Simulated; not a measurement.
# The crystal structure of Ba₂YCu₃O₆

Ba₂YCu₃O₆, tetragonal, space group P4/mmm (No. 123), with a = 3.820 Å and c = 11.814 Å. Cell and atoms were relaxed with PBEsol.

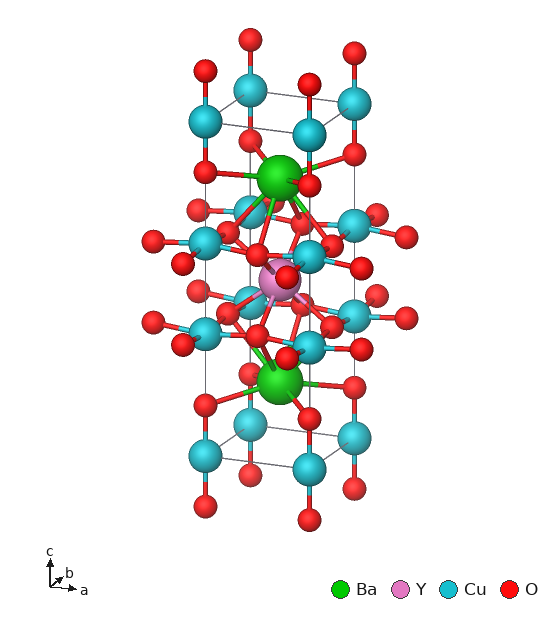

Atoms beyond the cell are drawn where they complete the neighbours of those inside.

Each Ba has eight O neighbours, four at 2.75 Å and four at 2.89 Å. Each Y has eight O neighbours, 2.39 Å away, at the corners of a cube. Of the 3 Cu atoms in the cell, 1 has two O neighbours, 1.79 Å away, in a straight line. The other 2 have four O neighbours, 1.92 Å away, in a flat square. The YO₈ cubes share edges with one another. The bonds link all atoms into one three-dimensional net.

The conventional cell holds 1 formula unit in 172.4 Å³, which makes a density of 6.26 g/cm³.

Cost of the run (cell relaxation, PBEsol, Ba2YCu3O6, 12 atoms, k-mesh 12×12×4, cutoff 420 eV): 93 s of wall time on 8 threads of Arm Neoverse V2, shared host.
